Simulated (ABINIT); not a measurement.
# Quasiparticle gap of CsSnBr3 (Pm-3m) in ABINIT, part 2 of 3

How does a plane-wave GW calculation on CsSnBr3 (Pm-3m) run from the first input to the gap?

ABINIT 10.8.3; PBE and many-body steps on it, plane waves. Known limits of the many-body steps: not at the basis limit; exchange with frozen shells missing; screening runs away on this mesh; no spin-orbit coupling; coarse k mesh.

So far. Step 2 (Ground state): The gap is direct, at (0.500, 0.500, 0.500).

**3. Bands along the symmetry lines**

Level of this step: DFT, PBE, plane waves, norm-conserving pseudopotentials (ABINIT).

Levels along a band path, at the cheap level, show where the edges lie and whether the meshes to come will hold them.

run.abi

```
acell 3*1.0 Angstrom
rprim 
  5.784800000000 0.000000000000 0.000000000000
  0.000000000000 5.784800000000 0.000000000000
  0.000000000000 0.000000000000 5.784800000000
ntypat 3
znucl 55 50 35
natom 5
typat 1 2 3 3 3
xred 
  0.000000000000 0.000000000000 0.000000000000
  0.500000000000 0.500000000000 0.500000000000
  0.500000000000 0.000000000000 0.500000000000
  0.500000000000 0.500000000000 0.000000000000
  0.000000000000 0.500000000000 0.500000000000
pp_dirpath "pseudos"
pseudos "Cs.upf, Sn.upf, Br.upf"
ecut 32
iscf -2
irdden 1
kptopt 0
nkpt 50
kpt 
  0.00000000 0.00000000 0.00000000
  0.00000000 0.06250000 0.00000000
  0.00000000 0.12500000 0.00000000
  0.00000000 0.18750000 0.00000000
  0.00000000 0.25000000 0.00000000
  0.00000000 0.31250000 0.00000000
  0.00000000 0.37500000 0.00000000
  0.00000000 0.43750000 0.00000000
  0.00000000 0.50000000 0.00000000
  0.06250000 0.50000000 0.00000000
  0.12500000 0.50000000 0.00000000
  0.18750000 0.50000000 0.00000000
  0.25000000 0.50000000 0.00000000
  0.31250000 0.50000000 0.00000000
  0.37500000 0.50000000 0.00000000
  0.43750000 0.50000000 0.00000000
  0.50000000 0.50000000 0.00000000
  0.43750000 0.43750000 0.00000000
  0.37500000 0.37500000 0.00000000
  0.31250000 0.31250000 0.00000000
  0.25000000 0.25000000 0.00000000
  0.18750000 0.18750000 0.00000000
  0.12500000 0.12500000 0.00000000
  0.06250000 0.06250000 0.00000000
  0.00000000 0.00000000 0.00000000
  0.06250000 0.06250000 0.06250000
  0.12500000 0.12500000 0.12500000
  0.18750000 0.18750000 0.18750000
  0.25000000 0.25000000 0.25000000
  0.31250000 0.31250000 0.31250000
  0.37500000 0.37500000 0.37500000
  0.43750000 0.43750000 0.43750000
  0.50000000 0.50000000 0.50000000
  0.43750000 0.50000000 0.43750000
  0.37500000 0.50000000 0.37500000
  0.31250000 0.50000000 0.31250000
  0.25000000 0.50000000 0.25000000
  0.18750000 0.50000000 0.18750000
  0.12500000 0.50000000 0.12500000
  0.06250000 0.50000000 0.06250000
  0.00000000 0.50000000 0.00000000
  0.50000000 0.50000000 0.50000000
  0.50000000 0.50000000 0.43750000
  0.50000000 0.50000000 0.37500000
  0.50000000 0.50000000 0.31250000
  0.50000000 0.50000000 0.25000000
  0.50000000 0.50000000 0.18750000
  0.50000000 0.50000000 0.12500000
  0.50000000 0.50000000 0.06250000
  0.50000000 0.50000000 0.00000000
istwfk *1
nband 29
nbdbuf 2
tolwfr 1e-08
nstep 40
prtwf 0
prtvol 0
indata_prefix "in"
outdata_prefix "out"
tmpdata_prefix "tmp"
```

The run is started by

```bash
OMP_NUM_THREADS=1 mpirun -n 8 abinit run.abi > log
```

Numbers of over 12 decimals in the logs are rounded to 6 here.

Output:

```text
.Version 10.8.3 of ABINIT. v10.8.2 released Aug 2026.

 Symmetries : space group Pm -3 m (#221); Bravais cP (primitive cubic)
[... echo of the input left out ...]
== DATASET  1 ==================================================================
-   mpi_nproc: 8, omp_nthreads: 1 (-1 if OMP is not activated)

--- !DatasetInfo
iteration_state: {dtset: 1, }
dimensions: {natom: 5, nkpt: 50, mband: 29, nsppol: 1, nspinor: 1, nspden: 1, mpw: 11360, }
cutoff_energies: {ecut:  32.0, pawecutdg:  -1.0, }
electrons: {nelect:   4.40000000E+01, charge:   0.00000000E+00, occopt:   1.00000000E+00, tsmear:   1.00000000E-02, }

 Real(R)+Recip(G) space primitive vectors, cartesian coordinates (Bohr,Bohr^-1):
 R(1)= 10.9316877  0.0000000  0.0000000  G(1)=  0.0914772  0.0000000  0.0000000
 R(2)=  0.0000000 10.9316877  0.0000000  G(2)=  0.0000000  0.0914772  0.0000000
 R(3)=  0.0000000  0.0000000 10.9316877  G(3)=  0.0000000  0.0000000  0.0914772
 Unit cell volume ucvol=  1.3063563E+03 bohr^3
 Angles (23,13,12)=  9.00000000E+01  9.00000000E+01  9.00000000E+01 degrees

 getcut: wavevector=  0.0000  0.0000  0.0000  ngfft=  60  60  60
         ecut(hartree)=     32.000   => boxcut(ratio)=   2.15538

--- Pseudopotential description ------------------------------------------------
- Cs Generated using ONCVPSP code by D. R. Hamann
- 55.00000   9.00000  171031                  znucl, zion, pspdat
12 -101130 3 -1 2414                          pspcod,pspxc,lmax,lloc,mmax
     nproj     2     2     2     2
  pspatm : epsatm=   22.81663564
         --- l  ekb(1:nproj) -->
             0    6.176104    0.756334
             1    6.263084    0.786397
             2    3.737592    0.906929
[...]
pspatm: atomic psp has been read  and splines computed

- Sn Generated using ONCVPSP code by D. R. Hamann
- 50.00000  14.00000  171031                  znucl, zion, pspdat
12 -101130 2 -1 1628                          pspcod,pspxc,lmax,lloc,mmax
     nproj     2     2     2     0
  pspatm : epsatm=   32.65096381
         --- l  ekb(1:nproj) -->
[...]
pspatm: atomic psp has been read  and splines computed

- Br Generated using ONCVPSP code by D. R. Hamann
- 35.00000   7.00000  171031                  znucl, zion, pspdat
12 -101130 2 -1 1098                          pspcod,pspxc,lmax,lloc,mmax
     nproj     2     2     2     0
  pspatm : epsatm=   11.64859065
         --- l  ekb(1:nproj) -->
[...]
pspatm: atomic psp has been read  and splines computed

--------------------------------------------------------------------------------

================================================================================
 prteigrs : about to open file out_EIG
 Non-SCF case, kpt    1 (  0.00000  0.00000  0.00000), residuals and eigenvalues=
  3.53E-09  5.87E-09  8.62E-09  4.88E-09  5.96E-09  7.45E-09  5.98E-09  5.45E-09
[...]
Non-SCF case, kpt   50 (  0.50000  0.50000  0.00000), residuals and eigenvalues=
[...]
-1.9276E-01 -7.8057E-02 -4.0106E-02 -1.4310E-02 -1.4310E-02 -1.3695E-02
 -1.2872E-02 -1.2872E-02  1.5854E-02  7.7633E-02  1.4886E-01  1.4886E-01
[...]
--- !ResultsGS
iteration_state: {dtset: 1, }
comment   : Summary of ground state results
lattice_vectors:
- [ 10.9316877,   0.0000000,   0.0000000, ]
- [  0.0000000,  10.9316877,   0.0000000, ]
- [  0.0000000,   0.0000000,  10.9316877, ]
lattice_lengths: [  10.93169,   10.93169,   10.93169, ]
lattice_angles: [ 90.000,  90.000,  90.000, ] # degrees, (23, 13, 12)
lattice_volume:   1.3063563E+03
convergence: {deltae:  0.000E+00, res2:  0.000E+00, residm:  9.996E-09, diffor:  0.000E+00, }
etotal    :  -1.49608232E+02
entropy   :   0.00000000E+00
fermie    :   1.15479410E-01
cartesian_stress_tensor: null
pressure_GPa: null
xred      :
- [  0.0000E+00,   0.0000E+00,   0.0000E+00, Cs]
- [  5.0000E-01,   5.0000E-01,   5.0000E-01, Sn]
- [  5.0000E-01,   0.0000E+00,   5.0000E-01, Br]
- [  5.0000E-01,   5.0000E-01,   0.0000E+00, Br]
- [  0.0000E+00,   5.0000E-01,   5.0000E-01, Br]
cartesian_forces: null
force_length_stats: {min: null, max: null, mean: null, }

 Integrated electronic density in atomic spheres:
 ------------------------------------------------
 Atom  Sphere_radius  Integrated_density
[...]
================================================================================

 ----iterations are completed or convergence reached----

 Mean square residual over all n,k,spin=   71.589E-10; max=  99.964E-10
 reduced coordinates (array xred) for    5 atoms
[...]
0.500000000000      0.500000000000      0.000000000000
       0.000000000000      0.500000000000      0.500000000000

 cartesian coordinates (angstrom) at end:
    1      0.000000     0.000000     0.000000
    2      2.892400     2.892400     2.892400
    3      2.892400     0.000000     2.892400
    4      2.892400     2.892400     0.000000
    5      0.000000     2.892400     2.892400
 length scales=  1.889726125908  1.889726125908  1.889726125908 bohr
              =  1.000000000000  1.000000000000  1.000000000000 angstroms
 prteigrs : about to open file out_EIG
 Eigenvalues (hartree) for nkpt=  50  k points:
 kpt#   1, nband= 29, wtk=  1.00000, kpt=  0.0000  0.0000  0.0000 (reduced coord)
[...]
kpt#   2, nband= 29, wtk=  1.00000, kpt=  0.0000  0.0625  0.0000 (reduced coord)
[...]
kpt#   3, nband= 29, wtk=  1.00000, kpt=  0.0000  0.1250  0.0000 (reduced coord)
[...]
kpt#  49, nband= 29, wtk=  1.00000, kpt=  0.5000  0.5000  0.0625 (reduced coord)
[...]
0.25107    0.27503    0.28646    0.29224    0.30066
 kpt#  50, nband= 29, wtk=  1.00000, kpt=  0.5000  0.5000  0.0000 (reduced coord)
[...]
-0.45514   -0.22383   -0.22383   -0.22241   -0.19276   -0.07806   -0.04011   -0.01431
  -0.01431   -0.01370   -0.01287   -0.01287    0.01585    0.07763    0.14886    0.14886
   0.25818    0.27140    0.28744    0.29373    0.30597

== END DATASET(S) ==============================================================
================================================================================

 -outvars: echo values of variables after computation  --------
            nband          29
             nkpt          50
          spgroup         221
 [... the other variables as echoed above ...]

 Calculation completed.
```

Elapsed: 60 s, on 8 MPI ranks of Arm Neoverse V2, shared host; peak memory 0.9 GiB.

Numbers from this step:

- gap: 0.3543 eV
- k of the valence top: 0.5, 0.5, 0.5
- k of the conduction bottom: 0.5, 0.5, 0.5
- least direct gap: 0.3543 eV

The gap is 0.354 eV, as in the run before at this level.

The electronic bands at the labelled points (eV, zero at the top of the highest filled band):

```tsv
point	band 19	band 20	band 21	band 22	band 23	band 24	band 25	band 26
Γ	-3.22	-3.07	-3.07	-3.07	2.09	3.08	3.08	3.73
X	-3.37	-3.20	-3.20	-2.11	1.39	3.55	4.17	4.18
M	-3.49	-3.49	-2.71	-1.03	0.91	0.91	3.88	4.24
Γ	-3.22	-3.07	-3.07	-3.07	2.09	3.08	3.08	3.73
R	-2.70	-2.70	-2.70	0.00	0.35	0.35	0.35	3.57
X	-3.37	-3.20	-3.20	-2.11	1.39	3.55	4.17	4.18
jump to R	-2.70	-2.70	-2.70	0.00	0.35	0.35	0.35	3.57
M	-3.49	-3.49	-2.71	-1.03	0.91	0.91	3.88	4.24
```

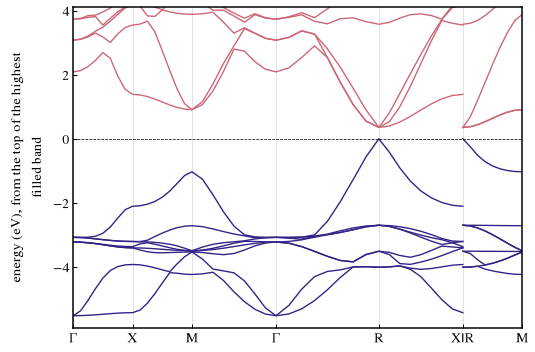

Electronic bands along the path; lines of filled and empty bands in two colours.

**4. Empty states on the mesh, 2×2×2 mesh, 422 bands**

The sums over transitions need many empty states on a uniform mesh; this step solves for them.

run.abi

```
acell 3*1.0 Angstrom
rprim 
  5.784800000000 0.000000000000 0.000000000000
  0.000000000000 5.784800000000 0.000000000000
  0.000000000000 0.000000000000 5.784800000000
ntypat 3
znucl 55 50 35
natom 5
typat 1 2 3 3 3
xred 
  0.000000000000 0.000000000000 0.000000000000
  0.500000000000 0.500000000000 0.500000000000
  0.500000000000 0.000000000000 0.500000000000
  0.500000000000 0.500000000000 0.000000000000
  0.000000000000 0.500000000000 0.500000000000
pp_dirpath "pseudos"
pseudos "Cs.upf, Sn.upf, Br.upf"
ecut 32
ngkpt 2 2 2
nshiftk 1
shiftk 0 0 0
kptopt 1
chksymbreak 0
iscf -2
irdden 1
istwfk *1
nband 422
nbdbuf 38
tolwfr 1e-09
nstep 60
prtvol 0
indata_prefix "in"
outdata_prefix "out"
tmpdata_prefix "tmp"
```

Output:

```text
.Version 10.8.3 of ABINIT. v10.8.2 released Aug 2026.

 Symmetries : space group Pm -3 m (#221); Bravais cP (primitive cubic)
[... echo of the input left out ...]
== DATASET  1 ==================================================================
-   mpi_nproc: 8, omp_nthreads: 1 (-1 if OMP is not activated)
-    --> not optimal distribution: autoparal keyword recommended in input file <--

--- !DatasetInfo
iteration_state: {dtset: 1, }
dimensions: {natom: 5, nkpt: 4, mband: 422, nsppol: 1, nspinor: 1, nspden: 1, mpw: 11360, }
cutoff_energies: {ecut:  32.0, pawecutdg:  -1.0, }
electrons: {nelect:   4.40000000E+01, charge:   0.00000000E+00, occopt:   1.00000000E+00, tsmear:   1.00000000E-02, }

 Real(R)+Recip(G) space primitive vectors, cartesian coordinates (Bohr,Bohr^-1):
 R(1)= 10.9316877  0.0000000  0.0000000  G(1)=  0.0914772  0.0000000  0.0000000
 R(2)=  0.0000000 10.9316877  0.0000000  G(2)=  0.0000000  0.0914772  0.0000000
 R(3)=  0.0000000  0.0000000 10.9316877  G(3)=  0.0000000  0.0000000  0.0914772
 Unit cell volume ucvol=  1.3063563E+03 bohr^3
 Angles (23,13,12)=  9.00000000E+01  9.00000000E+01  9.00000000E+01 degrees

 getcut: wavevector=  0.0000  0.0000  0.0000  ngfft=  60  60  60
         ecut(hartree)=     32.000   => boxcut(ratio)=   2.15538

--- Pseudopotential description ------------------------------------------------
- Cs Generated using ONCVPSP code by D. R. Hamann
- 55.00000   9.00000  171031                  znucl, zion, pspdat
12 -101130 3 -1 2414                          pspcod,pspxc,lmax,lloc,mmax
     nproj     2     2     2     2
  pspatm : epsatm=   22.81663564
         --- l  ekb(1:nproj) -->
             0    6.176104    0.756334
             1    6.263084    0.786397
             2    3.737592    0.906929
[...]
pspatm: atomic psp has been read  and splines computed

- Sn Generated using ONCVPSP code by D. R. Hamann
- 50.00000  14.00000  171031                  znucl, zion, pspdat
12 -101130 2 -1 1628                          pspcod,pspxc,lmax,lloc,mmax
     nproj     2     2     2     0
  pspatm : epsatm=   32.65096381
         --- l  ekb(1:nproj) -->
[...]
pspatm: atomic psp has been read  and splines computed

- Br Generated using ONCVPSP code by D. R. Hamann
- 35.00000   7.00000  171031                  znucl, zion, pspdat
12 -101130 2 -1 1098                          pspcod,pspxc,lmax,lloc,mmax
     nproj     2     2     2     0
  pspatm : epsatm=   11.64859065
         --- l  ekb(1:nproj) -->
[...]
pspatm: atomic psp has been read  and splines computed

--------------------------------------------------------------------------------

================================================================================
 prteigrs : about to open file out_EIG
 Non-SCF case, kpt    1 (  0.00000  0.00000  0.00000), residuals and eigenvalues=
  3.49E-10  2.92E-10  2.05E-10  2.02E-10  2.36E-10  2.46E-10  7.52E-10  4.49E-10
  7.21E-10  1.22E-10  2.13E-10  2.83E-10  6.78E-10  1.15E-10  3.91E-10  8.88E-10
  1.16E-10  5.07E-10  6.77E-10  1.38E-10  1.55E-10  5.89E-10  9.32E-10  4.30E-10
[...]
1.72E-04  1.28E-04  1.05E-03  3.60E-04  7.36E-04  2.55E-04
 -7.0848E-01 -7.0550E-01 -7.0550E-01 -7.0441E-01 -7.0441E-01 -7.0441E-01
 -4.6856E-01 -4.4757E-01 -4.4757E-01 -2.2345E-01 -2.2345E-01 -2.2345E-01
[...]
3.2230E+00  3.2293E+00  3.2297E+00  3.2314E+00  3.2317E+00  3.2504E+00
  3.2526E+00  3.2643E+00
 prteigrs : prtvol=0 or 1, do not print more k-points.

--- !ResultsGS
iteration_state: {dtset: 1, }
comment   : Summary of ground state results
lattice_vectors:
- [ 10.9316877,   0.0000000,   0.0000000, ]
- [  0.0000000,  10.9316877,   0.0000000, ]
- [  0.0000000,   0.0000000,  10.9316877, ]
lattice_lengths: [  10.93169,   10.93169,   10.93169, ]
lattice_angles: [ 90.000,  90.000,  90.000, ] # degrees, (23, 13, 12)
lattice_volume:   1.3063563E+03
convergence: {deltae:  0.000E+00, res2:  0.000E+00, residm:  9.971E-10, diffor:  0.000E+00, }
etotal    :  -1.49608232E+02
entropy   :   0.00000000E+00
fermie    :   1.15479410E-01
cartesian_stress_tensor: null
pressure_GPa: null
xred      :
- [  0.0000E+00,   0.0000E+00,   0.0000E+00, Cs]
- [  5.0000E-01,   5.0000E-01,   5.0000E-01, Sn]
- [  5.0000E-01,   0.0000E+00,   5.0000E-01, Br]
- [  5.0000E-01,   5.0000E-01,   0.0000E+00, Br]
- [  0.0000E+00,   5.0000E-01,   5.0000E-01, Br]
cartesian_forces: null
force_length_stats: {min: null, max: null, mean: null, }

 Integrated electronic density in atomic spheres:
 ------------------------------------------------
 Atom  Sphere_radius  Integrated_density
[...]
================================================================================

 ----iterations are completed or convergence reached----

 Mean square residual over all n,k,spin=   48.945E-11; max=  99.711E-11
 reduced coordinates (array xred) for    5 atoms
[...]
0.500000000000      0.500000000000      0.000000000000
       0.000000000000      0.500000000000      0.500000000000

 cartesian coordinates (angstrom) at end:
    1      0.000000     0.000000     0.000000
    2      2.892400     2.892400     2.892400
    3      2.892400     0.000000     2.892400
    4      2.892400     2.892400     0.000000
    5      0.000000     2.892400     2.892400
 length scales=  1.889726125908  1.889726125908  1.889726125908 bohr
              =  1.000000000000  1.000000000000  1.000000000000 angstroms
 prteigrs : about to open file out_EIG
 Eigenvalues (hartree) for nkpt=   4  k points:
 kpt#   1, nband=422, wtk=  0.12500, kpt=  0.0000  0.0000  0.0000 (reduced coord)
[...]
3.18015    3.18016    3.18018    3.19200    3.19687    3.19688    3.19694    3.19740
   3.19742    3.21543    3.21554    3.21606    3.22098    3.22165    3.22302    3.22932
   3.22969    3.23137    3.23172    3.25037    3.25256    3.26430
 prteigrs : prtvol=0 or 1, do not print more k-points.

== END DATASET(S) ==============================================================
================================================================================

 -outvars: echo values of variables after computation  --------
            nband         422
             nkpt           4
          spgroup         221
 [... the other variables as echoed above ...]

 Calculation completed.
```

Elapsed: 5.6 min, on 8 MPI ranks; peak memory 0.99 GiB; 45 min of CPU time.

This step gave:

* gap: 0.3543 eV
* k of the valence top: 0.5, 0.5, 0.5
* k of the conduction bottom: 0.5, 0.5, 0.5
* least direct gap: 0.3543 eV
* k points computed: 4
* lowest point of the top converged band, above the valence top: 80.8529 eV

On this mesh the gap is 0.354 eV.

**5. Screening, 2×2×2 mesh, 384 bands, screening to 130.6 eV**

The RPA dielectric matrix is built and inverted for each q.

This step: RPA screening on PBE, plane waves, norm-conserving pseudopotentials.

run.abi: that of step 4 with these lines changed.

```diff
@@ -23,10 +23,11 @@
 chksymbreak 0
-iscf -2
-irdden 1
 istwfk *1
-nband 422
-nbdbuf 38
-tolwfr 1e-09
-nstep 60
-prtvol 0
+occopt 1
+irdwfk 1
+optdriver 3
+nband 384
+ecuteps 4.8
+inclvkb 2
+awtr 1
+symchi 1
 indata_prefix "in"
```

Output:

```text
.Version 10.8.3 of ABINIT. v10.8.2 released Aug 2026.

 Symmetries : space group Pm -3 m (#221); Bravais cP (primitive cubic)
[... echo of the input left out ...]
== DATASET  1 ==================================================================
-   mpi_nproc: 8, omp_nthreads: 1 (-1 if OMP is not activated)

--- !DatasetInfo
iteration_state: {dtset: 1, }
dimensions: {natom: 5, nkpt: 4, mband: 384, nsppol: 1, nspinor: 1, nspden: 1, mpw: 11360, }
cutoff_energies: {ecut:  32.0, pawecutdg:  -1.0, }
electrons: {nelect:   4.40000000E+01, charge:   0.00000000E+00, occopt:   1.00000000E+00, tsmear:   1.00000000E-02, }

 SCREENING: Calculation of the susceptibility and dielectric matrices

 Based on a program developped by R.W. Godby, V. Olevano, G. Onida, and L. Reining.
 Incorporated in ABINIT by V. Olevano, G.-M. Rignanese, and M. Torrent.
.Using double precision arithmetic ; gwpc =  8

[... cell and pseudopotentials left out ...]
--------------------------------------------------------------------------------

 ==== K-mesh for the wavefunctions ====
 Number of points in the irreducible wedge :     4
[... list of points left out ...]
 Together with 48 symmetry operations and time-reversal symmetry
 yields     8 points in the full Brillouin Zone.

 ==== Q-mesh for the screening function ====
 Number of points in the irreducible wedge :     4
[... list of points left out ...]
 Together with 48 symmetry operations and time-reversal symmetry
 yields     8 points in the full Brillouin Zone.

 setmesh: FFT mesh size selected  =    40x   40x   40
          total number of points  =        64000

 vcoul_init : cutoff-mode = AUXILIARY_FUNCTION
 q-points for optical limit:   1
     1)      0.000010    0.000020    0.000030

- screening: taking advantage of time-reversal symmetry
- Maximum band index for partially occupied states nbvw = 22
- Remaining bands to be divided among processors   nbcw = 362
- Number of bands treated by each node ~45

 Number of electrons calculated from density =   44.0000; Expected =   44.0000
 average of density, n =  0.033681
 r_s =    1.9209
 omega_plasma =   17.7032 [eV]

 calculating chi0 at frequencies [eV] :
  1    0.000000E+00    0.000000E+00
  2    0.000000E+00    1.770317E+01

--------------------------------------------------------------------------------
  q-point number  1        q = ( 0.000000, 0.000000, 0.000000) [r.l.u.]
--------------------------------------------------------------------------------
[... chi0 elements left out ...]
 For q-point:  0.000010 0.000020 0.000030
  dielectric constant = 295.1723
  dielectric constant without local fields = 391.3911

  Average fulfillment of the sum rule on Im[epsilon] for q-point    1 :     95.06  [%]
[... wings left out ...]
  q-point number  2        q = ( 0.500000, 0.000000, 0.000000) [r.l.u.]
--------------------------------------------------------------------------------
[... chi0 elements left out ...]
  Average fulfillment of the sum rule on Im[epsilon] for q-point    2 :    100.46  [%]

 [... 2 further q-points ...]
```

Elapsed: 67 s, on 8 MPI ranks; peak memory 4.2 GiB.

This step gave:

| Property | Result |
| --- | --- |
| ε∞ with local fields, on this mesh, along the program's q direction | 295.2 |
| the same without local fields | 391.4 |
| plasma frequency | 17.70 eV |
| plane waves in the screening matrix | 691 |

Local fields lower ε∞ by 25 %. The value itself is an artefact of the mesh, where one narrow direct gap carries too much weight.

(Continued in part 3 of 3.)

[Paths, hosts, dates, memory and timing lines, banners, echoed tables and standing remarks are left out of the program output.]

[Logs are printed without paths, hosts, clocks, repeated set-up lines and the standing remarks that a program may print on its own settings, such as how far it seeks lower states.]

[Runs of the session that timed out or met a known fault of the program may be left out.]

[Hosts, paths, dates, database ids (printed as entryN), source tags and the programs' standing remarks are cut or masked in the printed files.]

[G0W0 gaps are taken among the corrected bands and points alone; a level outside them can change the order at an edge.]

[Where the unnamed code stands beside ABINIT at settings called matched, ABINIT's density can come from a denser mesh and the files from another edition; pairs whose starting gaps differed by over 0.03 eV were left out, so agreement reads better than it is.]
